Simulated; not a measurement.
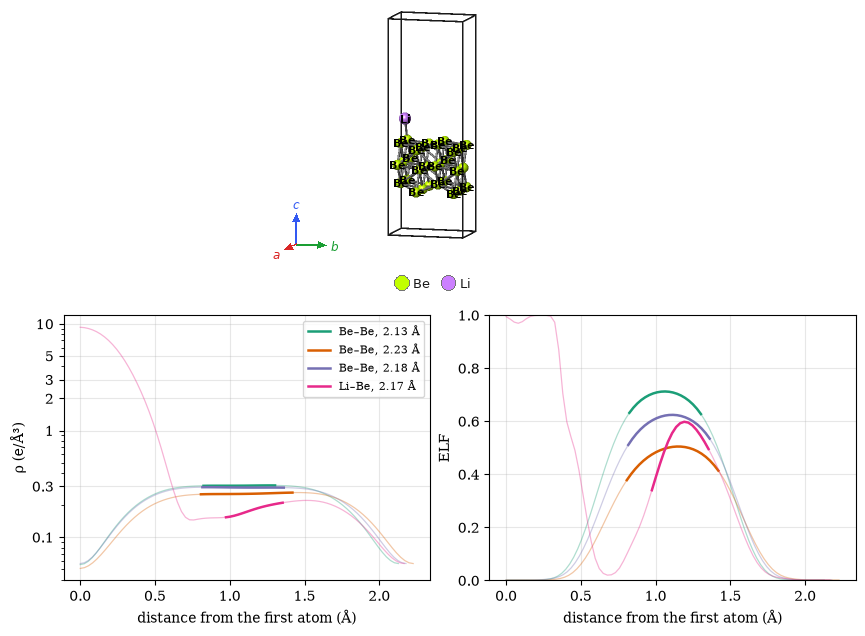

Figure. LiBe24 (slab). Valence charge density (pseudo) and electron localisation function along straight lines between neighbouring atoms. Thin, pale parts lie inside the atomic spheres. The structure is drawn too.

A point of a scan over the structure, not its minimum; not relaxed (largest force 1.1 eV/Å); computed without spin polarisation.

The calculation used DFT LDA, scalar-relativistic, plane waves, PAW.

In a PAW calculation such maps are meaningful between the atoms, not at the nuclei.

**What can be read from the curves?**

Be–Be (2.13 Å): ρ at the midpoint is about 0.3 e/Å³; the ELF peaks at about 0.70 between the atoms.
Be–Be (2.23 Å): ρ at the midpoint is about 0.26 e/Å³; the ELF reaches about 0.50 near the midpoint.
Be–Be (2.18 Å): the density is about 0.29 e/Å³ at the midpoint; the ELF peaks at about 0.60 between the atoms.
Li–Be (2.17 Å): the density is about 0.17 e/Å³ at the midpoint; the ELF reaches about 0.60 near the midpoint.

Cost: the LDA relaxation behind this (25 atoms in its input) took 49 s of wall time on 4 threads of Arm Neoverse N1, with a peak memory of 1.1 GiB. The host was shared, so the time is rough. The program was a development build.
